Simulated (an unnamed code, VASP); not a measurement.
# CuO (Tenorite) in two plane-wave programs

Aim: how closely do two programs agree when they are given the same cell, functional and k mesh?

Method: plane waves, with VASP 6.6.1 beside it; band structure at PBE, band structure at r2SCAN and band structure at LDA, DFT+U, in the unnamed code.

### Step 1. Set-up

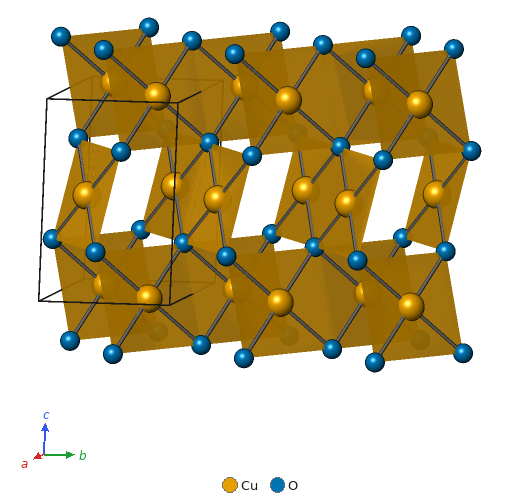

Start, viewed slightly off an axis; copper orange, oxygen blue. 1×3×1 cells are drawn. This picture shows the conventional cell, with its axes. Some periodic images of atoms are drawn too.

### Step 2. The unnamed code: band structure, PBE

The unnamed code runs on its default PAW (the set named soft_2) files.

Levels along a path test the potential and the projectors away from the mesh points.

input.yaml

```yaml
crystal:
  lattice:
    - [2.34165, -1.7104, 0.0]
    - [2.34165, 1.7104, 0.0]
    - [-0.8525105176, 0.0, 5.0580599223]
  atoms:
    - { symbol: Cu, position: [0.5, 0.0, 0.5], spin: 0.6 }
    - { symbol: Cu, position: [0.0, 0.5, 0.0], spin: -0.6 }
    - { symbol: O, position: [0.4179, 0.5821, 0.75] }
    - { symbol: O, position: [0.5821, 0.4179, 0.25] }
hamiltonian:
  xc: pbe
  pseudopotentials: { kind: paw }
magnetization:
  spin_polarized: true
kpoints:
  mp_grid: { grid: [8, 8, 4] }
  band_path:
    path:
      - [0.0, 0.0, 0.0]
      - [-0.16667, -0.16667, 0.0]
      - [-0.33333, -0.33333, 0.0]
      - [-0.5, -0.5, 0.0]
      - [-0.50827, -0.50827, 0.109]
      - [-0.5193, -0.5193, 0.25433]
      - [-0.52481, -0.52481, 0.327]
      - [-0.51654, -0.51654, 0.38467]
      - [-0.50551, -0.50551, 0.46156]
      - [-0.5, -0.5, 0.5]
      - [-0.5594, -0.4406, 0.5]
      - [-0.60395, -0.39605, 0.5]
      - [-0.36635, 0.36635, 0.5]
      - [-0.20353, 0.20353, 0.5]
      - [-0.08141, 0.08141, 0.5]
      - [-0.0528, -0.0528, 0.51922]
      - [-0.2112, -0.2112, 0.57689]
      - [-0.42239, -0.42239, 0.65378]
      - [-0.51254, -0.48746, 0.0]
      - [-0.55015, -0.44985, 0.0]
      - [-0.60029, -0.39971, 0.0]
      - [-0.34415, 0.34415, 0.0]
      - [-0.17208, 0.17208, 0.0]
      - [-0.04302, 0.04302, 0.0]
      - [-0.05556, 0.0, 0.0]
      - [-0.27778, 0.0, 0.0]
      - [-0.44444, 0.0, 0.0]
      - [-0.38889, 0.0, 0.38889]
      - [-0.22222, 0.0, 0.22222]
      - [0.0, 0.0, 0.0]
    npoints: 1
scf:
  occupations: { method: gaussian, width: 0.03 }
  n_extra_bands: 10
output:
  forces: true
  stress: true
  eigenvalues: true
```

The run is started by

```bash
$ dft run input.yaml --threads 2 --pin off --max-ram 4608MiB --backend cpu --events-out ev --progress --plain --runs-dir out
```

Numbers of over 12 decimals in the logs are rounded to 6 here.

What it wrote:

```text
scf.n_extra_bands = 10 over 25 filled bands (N_el = 50.0): the run solves 35 bands
Engine: dft, aarch64-unknown-linux-gnu
Pseudopotentials: kind: paw
Pseudopotential: Cu, paw, valence charge 19, recommended cutoff 420 eV (normal), Cu.paw
Pseudopotential: O, paw, valence charge 6, recommended cutoff 420 eV (normal), O.paw
Functional definition: PBE
  parameter kappa = 0.804
  parameter beta = 0.066725
  exchange = pbe_x(kappa = kappa, mu = beta*pi^2/3)
  correlation = pbe_c(beta = beta)
Crystal: 4 atoms, lattice volume = 40.517 Å³
Basis set: ecut = 420 eV, 787 PW (Γ), exchange–correlation on 40×40×72 points (8 copies of the dense FFT grid, shifted against one another)
Bands: 35, of which v1, the nominal top of the filled ones, is band 25 counted from 1 (24 counted from 0)
Symmetry: 2 space group operations
Space group: P-1 (ITA 2), of the structure as read, at distance tolerance 3.4e-5 Å
Magnetic group: BNS 15.89 (UNI 96), of the structure as read, at distance tolerance 3.4e-5 Å
k-points: 132 of 256
Non-local potential: Cu, projectors of the file, l = 0: 3, l = 1: 2, l = 2: 3, l = 3: 1
Non-local potential: O, projectors of the file, l = 0: 2, l = 1: 2, l = 2: 1
PAW form: soft (Blöchl's): semilocal exchange-correlation on the pseudo side does not see the compensation charge
PAW one-centre angular grid: Cu, 590 points (default); XC on 64 Gauss nodes
PAW one-centre angular grid: O, 110 points (default); XC on 64 Gauss nodes
Initial density: superposition of atomic densities (chi_scale 0.1, normalization cell, long waves kept (reshape's long-wave potential 0.00 eV rms))
Starting moments: Σ|m| = 1.2 μB on 2 of 4 sites
Starting magnetic order: altermagnet, d-wave, bulk spin-momentum locking; spin-degenerate plane through Γ normal to [1 -1 0] of the run's lattice
Initial wavefunctions: pseudopotential atomic-orbital guess
Functional: x = pbe(κ = 0.804, μ = 0.219515), c = pbe(β = 0.066725)
iter 1 solved again at ethr=6.02e-4 eV; its pass at ethr=3.10e-3 eV (dr2=3.01e-1 eV) is discarded
SCF iter   1: F=—  HF=-14382.000271 eV  |F-HF|=—  |Δ(HF+E_count)|=         —  Δρ=5.23e-2 (↑5.23e-2 ↓5.23e-2)  dr2=3.03e-1  dr2_m=7.37e-1  M=0.000 μB ∫|m|=0.423 μB  β_m=0.30  ethr=6.02e-4  ⟨swp⟩=1.1  Hψ=46961  notcnv=0
preconditioner: auto → Kerker (q_TF=auto, 2.826 Å⁻¹)  [metal: Δε(μ)=0.006 eV  Ē_g=15.893 eV  σ=0.030 eV  W_gap=0.11  n_scr=20 (ndim 8)  ℏωp=34.0 eV  f_vac=0.000  D(μ)=2.70/eV (n_scr^D=28)]
spin=Collinear: Kerker preconditioning applied to the charge; magnetization (m = ρ↑ − ρ↓) channel mixes plain (no charge-response kernel on spin).
SCF iter   2: F=—  HF=-14382.136592 eV  |F-HF|=—  |Δ(HF+E_count)|=   1.36e-1  Δρ=3.74e-2 (↑3.74e-2 ↓3.74e-2)  dr2=1.82e-1  dr2_m=3.46e-1  M=0.000 μB ∫|m|=0.445 μB  β_m=0.30  ethr=6.02e-4  ⟨swp⟩=2.0  Hψ=11872  notcnv=0
SCF iter   3: F=—  HF=-14382.235175 eV  |F-HF|=—  |Δ(HF+E_count)|=   9.86e-2  Δρ=2.74e-2 (↑2.74e-2 ↓2.74e-2)  dr2=1.11e-1  dr2_m=1.82e-1  M=-0.000 μB ∫|m|=0.437 μB  β_m=0.30  ethr=3.64e-4  ⟨swp⟩=2.0  Hψ=12873  notcnv=0  defer=403
SCF iter   4: F=—  HF=-14382.341596 eV  |F-HF|=—  |Δ(HF+E_count)|=   1.06e-1  Δρ=1.62e-2 (↑1.62e-2 ↓1.62e-2)  dr2=2.69e-2  dr2_m=9.03e-2  M=0.000 μB ∫|m|=0.440 μB  β_m=0.30  ethr=2.21e-4  ⟨swp⟩=2.3  Hψ=13850  notcnv=0  defer=748
SCF iter   5: F=—  HF=-14382.341565 eV  |F-HF|=—  |Δ(HF+E_count)|=   3.12e-5  Δρ=1.20e-2 (↑1.20e-2 ↓1.20e-2)  dr2=6.25e-3  dr2_m=5.17e-2  M=-0.000 μB ∫|m|=0.428 μB  β_m=0.30  ethr=5.39e-5  ⟨swp⟩=2.0  Hψ=11973  notcnv=0  defer=970
SCF iter   6: F=—  HF=-14382.345675 eV  |F-HF|=—  |Δ(HF+E_count)|=   4.11e-3  Δρ=9.55e-3 (↑9.55e-3 ↓9.54e-3)  dr2=3.79e-3  dr2_m=3.24e-2  M=0.000 μB ∫|m|=0.410 μB  β_m=0.30  ethr=1.25e-5  ⟨swp⟩=2.0  Hψ=14520  notcnv=0  defer=968
SCF iter   7: F=—  HF=-14382.347536 eV  |F-HF|=—  |Δ(HF+E_count)|=   1.86e-3  Δρ=7.13e-3 (↑7.12e-3 ↓7.13e-3)  dr2=1.62e-3  dr2_m=1.82e-2  M=-0.000 μB ∫|m|=0.403 μB  β_m=0.30  ethr=7.59e-6  ⟨swp⟩=1.0  Hψ=8660  notcnv=0  defer=968
SCF iter   8: F=—  HF=-14382.348543 eV  |F-HF|=—  |Δ(HF+E_count)|=   1.01e-3  Δρ=5.37e-3 (↑5.37e-3 ↓5.31e-3)  dr2=4.12e-4  dr2_m=1.04e-2  M=0.000 μB ∫|m|=0.397 μB  β_m=0.30  ethr=3.23e-6  ⟨swp⟩=1.0  Hψ=8272  notcnv=0  defer=968
Mixer restart at iter 8: flushing history
spin-set hold released at iteration 8 (site moments contracting): the magnetisation degrees of freedom join the quasi-Newton model from the next iteration; the mixer history was flushed
[...]
SCF iter  19: F=—  HF=-14382.351644 eV  |F-HF|=—  |Δ(HF+E_count)|=   1.61e-5  Δρ=1.28e-4 (↑1.28e-4 ↓6.11e-5)  dr2=9.93e-6  dr2_m=8.08e-7  M=0.000 μB ∫|m|=0.086 μB  β_m=0.96  ethr=1.54e-8  ⟨swp⟩=2.0  Hψ=15081  notcnv=0  defer=962
SCF iter  20: F=—  HF=-14382.351651 eV  |F-HF|=—  |Δ(HF+E_count)|=   6.88e-6  Δρ=2.97e-4 (↑2.38e-4 ↓2.97e-4)  dr2=8.84e-5  dr2_m=4.73e-7  M=0.000 μB ∫|m|=0.083 μB  β_m=0.62  ethr=1.54e-8  ⟨swp⟩=2.2  Hψ=13805  notcnv=0  defer=962  recentre
SCF iter  21: F=—  HF=-14382.351649 eV  |F-HF|=—  |Δ(HF+E_count)|=   1.97e-6  Δρ=4.60e-5 (↑4.60e-5 ↓3.94e-5)  dr2=8.30e-7  dr2_m=4.15e-7  M=0.000 μB ∫|m|=0.066 μB  β_m=0.72  ethr=1.54e-8  ⟨swp⟩=2.0  Hψ=14891  notcnv=0  defer=962
SCF iter  22: F=—  HF=-14382.351651 eV  |F-HF|=—  |Δ(HF+E_count)|=   1.76e-6  Δρ=1.66e-5 (↑1.37e-5 ↓1.66e-5)  dr2=1.08e-7  dr2_m=2.51e-8  M=0.000 μB ∫|m|=0.053 μB  β_m=0.83  ethr=1.66e-9  ⟨swp⟩=2.0  Hψ=14976  notcnv=0  defer=962
SCF iter  23: F=—  HF=-14382.351651 eV  |F-HF|=—  |Δ(HF+E_count)|=   2.09e-7  Δρ=1.34e-5 (↑1.34e-5 ↓1.25e-5)  dr2=1.27e-7  dr2_m=2.00e-8  M=0.000 μB ∫|m|=0.050 μB  β_m=0.87  ethr=2.00e-10  ⟨swp⟩=8.0  Hψ=44803  notcnv=0
SCF iter  24: F=—  HF=-14382.351651 eV  |F-HF|=—  |Δ(HF+E_count)|=   3.05e-7  Δρ=8.26e-6 (↑4.37e-6 ↓8.26e-6)  dr2=1.49e-8  dr2_m=1.15e-8  M=0.000 μB ∫|m|=0.045 μB  β_m=0.91  ethr=2.00e-10  ⟨swp⟩=3.1  Hψ=36175  notcnv=0
SCF iter  25: F=—  HF=-14382.351652 eV  |F-HF|=—  |Δ(HF+E_count)|=   2.74e-7  Δρ=6.44e-6 (↑6.44e-6 ↓4.77e-6)  dr2=1.84e-8  dr2_m=3.79e-9  M=0.000 μB ∫|m|=0.037 μB  β_m=0.80  ethr=2.97e-11  ⟨swp⟩=5.1  Hψ=37574  notcnv=0
SCF iter  26: F=—  HF=-14382.351652 eV  |F-HF|=—  |Δ(HF+E_count)|=   1.20e-7  Δρ=3.51e-6 (↑3.51e-6 ↓3.44e-6)  dr2=7.52e-9  dr2_m=1.94e-9  M=0.000 μB ∫|m|=0.030 μB  β_m=0.90  ethr=2.97e-11  ⟨swp⟩=5.0  Hψ=37519  notcnv=0
SCF iter  27: F=—  HF=-14382.351652 eV  |F-HF|=—  |Δ(HF+E_count)|=   3.26e-8  Δρ=1.93e-6 (↑1.27e-6 ↓1.93e-6)  dr2=2.75e-9  dr2_m=3.04e-10  M=0.000 μB ∫|m|=0.027 μB  β_m=0.95  ethr=1.50e-11  ⟨swp⟩=5.0  Hψ=37428  notcnv=0
SCF iter  28: F=-14382.351652 eV  HF=-14382.351652 eV  |F-HF|=6.46e-10  |Δ(HF+E_count)|=   1.80e-8  Δρ=9.06e-7 (↑8.62e-7 ↓9.06e-7)  dr2=9.93e-10  dr2_m=2.93e-11  M=-0.000 μB ∫|m|=0.022 μB  ethr=5.50e-12  ⟨swp⟩=5.0  Hψ=37496  notcnv=0
SCF 1 converged in 28 iterations: F = -14382.351652 eV  dr2 = 9.93e-10
  greatest PAW one-centre occupation: 1.000 electrons in one spin orbital (limit 2), on the Cu atom at site 0 (counted from 0), in its partial waves of l = 0
NSCF: frozen V_eff on 30 k-points
SCF converged after 28 iterations
Magnetization: -0.0000 μB (25.0000 up, 25.0000 down)
Absolute magnetization: 0.0219 μB (∫|ρ↑−ρ↓|, with the PAW one-centre terms)
Spin contamination: 0.0009 ħ² per cell (⟨S²⟩ above its minimum at these occupations)
Per-site moments (μB) at R_I (Å): [(0.00823675, 0.804828), (-0.00825606, 0.804828), (-4.855754403322706e-6, 0.804828), (-4.8557544033348965e-6, 0.804828)]
Free energy (F): -14382.351652 eV
Harris-Foulkes:  -14382.351652 eV  (|F-HF|=6.46e-10)
Internal energy: -14382.350533 eV  (E = F + TS)
E sigma→0 (E₀):  -14382.351092 eV
Entropy (-TS):   -0.001119 eV (-0.280 meV/atom)
Fermi energy:    12.280402 eV
--- Per-component energies (eV) ---
  E_band       = -853.664683
  E_kinetic    = 943.207047
  E_local      = -9660.305835  (includes V_loc(G=0)·N_el)
  E_nonlocal   = 879.225348
  E_hartree    = 4185.456162
  E_xc         = -323.947884
  E_vxc        = -415.872503  (∫ρ·V_xc dr)
  E_paw        = -3639.853113  (= ΣΔE_a)
  E_vpaw       = -970.838487  (= ΣTr[D̂ρ^β])
  E_aug_tail   = 0.005563  (compensation charges beyond the density's cutoff)
  E_ewald      = -6766.137821
  E_smearing   = -0.001119  (= −TS)
  E_closure    = -0.000000  (closes the sum)
  Σ components = -14382.351652   (vs F -14382.351652, Δ=0.00e0)
--- Forces (eV/Å), atoms counted from 1 ---
  atom   1  Cu     0.00000000     0.00000000     0.00000000
  atom   2  Cu     0.00000000     0.00000000     0.00000000
  atom   3  O      0.00000261    -0.27749821    -0.00001357
  atom   4  O     -0.00000261     0.27749821     0.00001357
  max |Σ_I F_I| component: 0.00e0 eV/Å
--- Stress (GPa, compression-positive) ---
        5.607722      -0.000057      -1.087319
       -0.000057       7.033451      -0.000016
       -1.087319      -0.000016       4.656011
  P = ⅓ Tr σ = 5.7657 GPa (57.657 kbar)
--- Band table (eV; the first three rows and the last of 264) ---
  k-point 0 ↑: bands = [... 21 lower, 10.0501, 10.1083, 10.6055, 12.4690, 13.2055, 13.9555, 18.2572, 20.3939, ... 6 higher]
  k-point 1 ↑: bands = [... 21 lower, 10.2313, 10.4655, 10.4675, 12.4193, 12.9699, 14.7417, 17.4775, 21.6021, ... 6 higher]
  k-point 2 ↑: bands = [... 21 lower, 10.0442, 10.7390, 10.7421, 12.4988, 12.5143, 16.1693, 16.1714, 23.9108, ... 6 higher]
  k-point 131 ↓: bands = [... 21 lower, 10.6106, 10.9553, 10.9611, 11.8453, 11.8644, 17.4471, 17.4484, 21.2495, ... 6 higher]
```

Wall time 29 s (2 threads of Arm Neoverse V1, shared host); peak memory 0.51 GiB.

(Part 1 of 3 ends here.)

[Lines on the potential files, build, host, timing and source positions are cut from VASP's logs without a mark.]

[Logs are printed without paths, hosts, clocks, repeated set-up lines and the standing remarks that a program may print on its own settings, such as how far it seeks lower states.]

[Hosts, paths, dates, database ids (printed as entryN), source tags and the programs' standing remarks are cut or masked in the printed files.]
